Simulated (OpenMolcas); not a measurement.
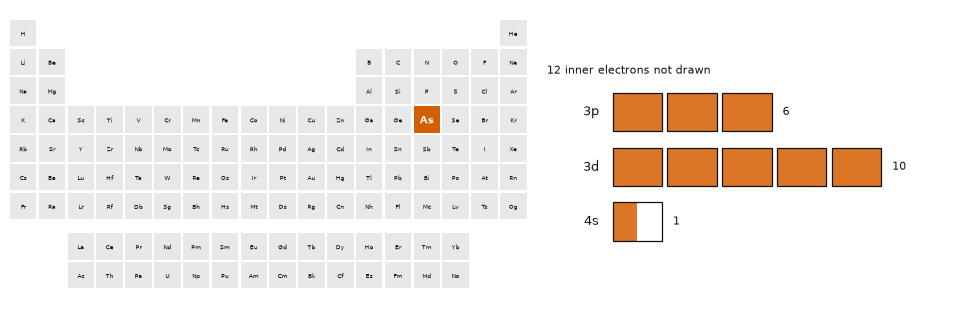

Figure 1. Left, the place of arsenic in the periodic table; right, the outer shells of the leading configuration of the lowest level: a box for each of the 2l + 1 orbitals, shaded by the share of the shell that is filled, with the electron count at the right.

# As⁴⁺: multiconfigurational calculation

- system: As⁴⁺.
- method: state-averaged CASSCF, active space 1 electron in the shells 4s 4p, basis ANO-R3, X2C scalar Hamiltonian, spin-orbit coupling by RASSI with atomic mean-field integrals (OpenMolcas)

**The input**
```
&GATEWAY
Coord
1

As 0.0 0.0 0.0
Basis=ANO-R3
Group=XYZ
NoMove
AngMom=0.0 0.0 0.0
AMFI
&SEWARD
&RASSCF
FileOrb=start.orb
Symmetry=1
Spin=2
nActEl=1 0 0
Inactive=8 6
Ras2=1 3
CIRoot=1 1 1
SDav=1
CIMx=300
Iter=120 100
PrWF=0.3
OrbListing=Nothing
MaxOrb=0
Atom
>>> COPY $Project.JobIph JOB001
&RASSCF
FileOrb=start.orb
Symmetry=2
Spin=2
nActEl=1 0 0
Inactive=8 6
Ras2=1 3
CIRoot=3 3 1
SDav=3
CIMx=300
Iter=120 100
PrWF=0.3
OrbListing=Nothing
MaxOrb=0
Atom
>>> COPY $Project.JobIph JOB002
&RASSI
NrOfJobIphs=2 1 3
1
1 2 3
IphNames
JOB001
JOB002
EJob
SpinOrbit
DIPRint=1.0
SOCoupling=1000.0
Subsets=2
MEES
Property=10
'ANGMOM' 1 'ANGMOM' 2 'ANGMOM' 3 'MLTPL  1' 1 'MLTPL  1' 2 'MLTPL  1' 3
'AMFI' 1 'AMFI' 2 'AMFI' 3 'MLTPL  2' 6
SOProperty=3
'ANGMOM' 1 'ANGMOM' 2 'ANGMOM' 3
```

The file start.orb holds starting orbitals from an earlier step. A driver script formed the levels outside the program, from RASSI's spin-orbit matrix and the active-space energies, averaged over the components of each term or state.

Hardware: 1 thread of Arm Neoverse N1, 98 GiB of memory available, shared host.

Launched with:
```bash
OMP_NUM_THREADS=1 MOLCAS_MEM=2252 MOLCAS_PROJECT=a pymolcas a.inp > a.log  # once for each step of the input, in one work folder
```

**The program's output (extracts)**
```
--- SEWARD ---
Basis set label: AS.ANO-R...7S6P5D3F2G.

      Electronic valence basis set:
      ------------------
      Associated Effective Charge  33.000000 au
      Associated Actual Charge     33.000000 au
      Nuclear Model: Finite nucleus - Gaussian distribution
        Gaussian exponent, Xi/bohr**(-2):  2.50420E+08

      Shell  nPrim  nBasis  Cartesian Spherical Contaminant
         s      21       7        X
         p      15       6        X
         d       9       5                 X
         f       6       3                 X
         g       4       2                 X
                  Relativistic X2C integrals
                  Atomic mean-field integrals
--- RASSCF ---
Wave function specifications:
      -----------------------------

      Number of closed shell electrons          28
      Number of electrons in active shells       1
      Max number of holes in RAS1 space          0
      Max nr of electrons in RAS3 space          0
      Number of inactive orbitals               14
      Number of active orbitals                  4
      Number of secondary orbitals              71
      Spin quantum number                      0.5
      State symmetry                             1
Orbital specifications:
      -----------------------

      Symmetry species                           1   2
                                                ag  au
      Frozen orbitals                            0   0
      Inactive orbitals                          8   6
      Active orbitals                            1   3
      RAS1 orbitals                              0   0
      RAS2 orbitals                              1   3
      RAS3 orbitals                              0   0
      Secondary orbitals                        41  30
      Deleted orbitals                           0   0
      Number of basis functions                 50  39
      Number of CSFs                             1
      Number of root(s) required                 1
      Iter CI   SX   CI       RASSCF       Energy    max ROT     max BLB   max BLB  Level Ln srch  Step   QN
          iter iter root      energy       change     param      element    value   shift minimum  type update
 Nr of preliminary CI iterations:   1
 ###############################################################################
 ###############################################################################
 ###                                                                         ###
 ###                                                                         ###
 ###    WARNING: Problems in orbital optimization.                           ###
 ###                                                                         ###
 ###                                                                         ###
 ###############################################################################
 ###############################################################################
  Warning: In symmetry  2, orbital p=   7 has diagonal density matrix element D(p,p) close to zero. D(p,p)=  0.000000E+00
  Warning: In symmetry  2, orbital p=   8 has diagonal density matrix element D(p,p) close to zero. D(p,p)=  0.000000E+00
        ...
  Warning: In symmetry  2, orbital p=   7 has diagonal density matrix element D(p,p) close to zero. D(p,p)=  0.000000E+00
  Warning: In symmetry  2, orbital p=   8 has diagonal density matrix element D(p,p) close to zero. D(p,p)=  0.000000E+00
  Warning: In symmetry  2, orbital p=   9 has diagonal density matrix element D(p,p) close to zero. D(p,p)=  0.000000E+00
        4   1    2    1  -255.30960951    1.36E-12   3.50E-09    8  26 1 -6.04E-08   0.50   0.00    SX    NO
      Convergence after  4 iterations
        5   1    2    1  -255.30960951   -9.09E-13   3.50E-09    8  21 1 -4.32E-08   0.50   0.00    SX    NO
      Natural orbitals and occupation numbers for root  1
      sym 1:   1.000000
      sym 2:   0.000000   0.000000   0.000000
::    RASSCF root number  1 Total energy:  -2255.30960951
--- RASSCF ---
Wave function specifications:
      -----------------------------

      Number of closed shell electrons          28
      Number of electrons in active shells       1
      Max number of holes in RAS1 space          0
      Max nr of electrons in RAS3 space          0
      Number of inactive orbitals               14
      Number of active orbitals                  4
      Number of secondary orbitals              71
      Spin quantum number                      0.5
      State symmetry                             2
Orbital specifications:
      -----------------------

      Symmetry species                           1   2
                                                ag  au
      Frozen orbitals                            0   0
      Inactive orbitals                          8   6
      Active orbitals                            1   3
      RAS1 orbitals                              0   0
      RAS2 orbitals                              1   3
      RAS3 orbitals                              0   0
      Secondary orbitals                        41  30
      Deleted orbitals                           0   0
      Number of basis functions                 50  39
      Number of CSFs                             3
      Number of root(s) required                 3
      Iter CI   SX   CI       RASSCF       Energy    max ROT     max BLB   max BLB  Level Ln srch  Step   QN
          iter iter root      energy       change     param      element    value   shift minimum  type update
 Nr of preliminary CI iterations:   1
 ###############################################################################
 ###############################################################################
 ###                                                                         ###
 ###                                                                         ###
 ###    WARNING: Problems in orbital optimization.                           ###
 ###                                                                         ###
 ###                                                                         ###
 ###############################################################################
 ###############################################################################
  Warning: In symmetry  1, orbital p=   9 has diagonal density matrix element D(p,p) close to zero. D(p,p)=  0.000000E+00
      Total energies have been shifted. Add                -2000.00 au
        ...
 ###############################################################################
 ###############################################################################
  Warning: In symmetry  1, orbital p=   9 has diagonal density matrix element D(p,p) close to zero. D(p,p)=  0.000000E+00
        4   1    2    0  -254.86231369   -9.09E-13  -5.35E-09    4  28 1  5.44E-08   0.50   0.00    SX    NO
      Convergence after  4 iterations
        5   1    2    0  -254.86231369    9.09E-13  -5.35E-09    4  23 1  4.47E-08   0.50   0.00    SX    NO
      Natural orbitals and occupation numbers for root  1
      sym 1:   0.000000
      sym 2:  -0.000000   1.000000   0.000000
      Natural orbitals and occupation numbers for root  2
      sym 1:   0.000000
      sym 2:   1.000000  -0.000000   0.000000
      Natural orbitals and occupation numbers for root  3
      sym 1:   0.000000
      sym 2:   0.000000   0.000000   1.000000
::    RASSCF root number  1 Total energy:  -2254.86231369
::    RASSCF root number  2 Total energy:  -2254.86231369
::    RASSCF root number  3 Total energy:  -2254.86231369
--- RASSI ---
SPIN-FREE ENERGIES:
  (Shifted by EMIN (a.u.) =      -2255.3096095078)

 SF State       Relative EMIN(au)   Rel lowest level(eV)    D:o, cm**(-1)      L_eff

     1             0.0000000000        0.0000000000              0.0000         0.0
     2             0.4472958172       12.1715392478          98170.0846         1.0
     3             0.4472958172       12.1715392478          98170.0846         1.0
     4             0.4472958172       12.1715392478          98170.0846         1.0
     Dipole printing threshold changed to   1.00000000E+00

++ Dipole transition strengths (spin-free states):
   -----------------------------------------------
     for osc. strength at least  1.00000000E+00

  ( Max oscillator strength is only   0.31647269041065984      )
--
Eigenvalues of complex Hamiltonian:
   -----------------------------------
  (Shifted by EMIN (a.u.) =      -2255.3096095078)

 SO State       Relative EMIN(au)   Rel lowest level(eV)    D:o, cm**(-1)     J-value

     1             0.0000000000        0.0000000000              0.0000         0.4
     2             0.0000000000        0.0000000000              0.0000         0.4
     3             0.4368068772       11.8861206509          95868.0284         0.4
     4             0.4368068772       11.8861206509          95868.0284         0.4
     5             0.4525402872       12.3142485463          99321.1127         1.4
     6             0.4525402872       12.3142485463          99321.1127         1.4
     7             0.4525402872       12.3142485463          99321.1127         0.8
     8             0.4525402872       12.3142485463          99321.1127         0.8
Weights of the five most important spin-orbit-free states for each spin-orbit state.

 SO State  Total energy (au)           Spin-free states, spin, and weights
 -------------------------------------------------------------------------------------------------------
    1         0.000000       1 0.5  1.0000    4 0.5  0.0000    3 0.5  0.0000    2 0.5  0.0000
    2         0.000000       1 0.5  1.0000    4 0.5  0.0000    3 0.5  0.0000    2 0.5  0.0000
    3         0.436807       3 0.5  0.3333    2 0.5  0.3333    4 0.5  0.3333    1 0.5  0.0000
    4         0.436807       3 0.5  0.3333    2 0.5  0.3333    4 0.5  0.3333    1 0.5  0.0000
    5         0.452540       4 0.5  0.6667    3 0.5  0.1667    2 0.5  0.1667    1 0.5  0.0000
    6         0.452540       4 0.5  0.6667    3 0.5  0.1667    2 0.5  0.1667    1 0.5  0.0000
    7         0.452540       3 0.5  0.5000    2 0.5  0.5000    4 0.5  0.0000    1 0.5  0.0000
    8         0.452540       3 0.5  0.5000    2 0.5  0.5000    4 0.5  0.0000    1 0.5  0.0000
 -------------------------------------------------------------------------------------------------------
```

**Spin-orbit levels, grouped by J and assigned**

| Configuration | Level | E (cm⁻¹) | LS purity (%) | Landé g |
| --- | --- | --- | --- | --- |
| 4s | ²S₁/₂ | 0 | 100 | 2.002 |
| 4p | ²P°₁/₂ | 95,870 | 100 | 0.666 |
| 4p | ²P°₃/₂ | 99,320 | 100 | 1.334 |

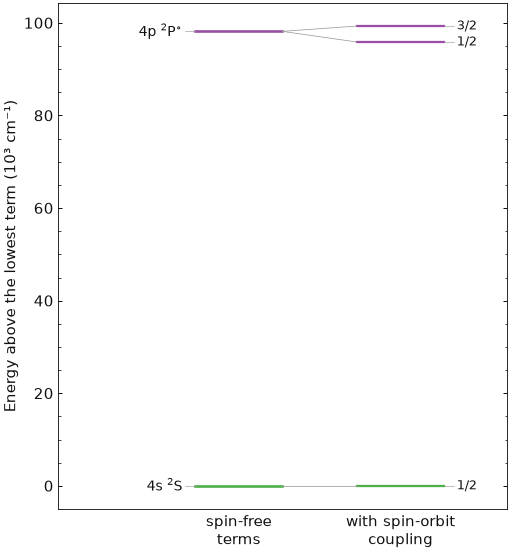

Figure 2. Terms of As V (As⁴⁺) without and with spin-orbit coupling; numbers at the right are J. 4s ²S (at 0) gives the one level J = 1/2; 4p ²P° (at 98,200 cm⁻¹) splits over 3,450 cm⁻¹ into J = 1/2, 3/2 from the bottom up (normal). The ground level lies 0 below the lowest term.

**Key numbers**

```tsv
quantity	value
outcome	converged
lowest level	4s ²S₁/₂
first excited level	4p ²P°₁/₂, 95,868 cm⁻¹
energy of the lowest spin-free term	−2255.30961 hartree
energy of the lowest spin-orbit level	−2255.30961 hartree
largest spread among components of a term	0.0 cm⁻¹
wall time	14 s
```
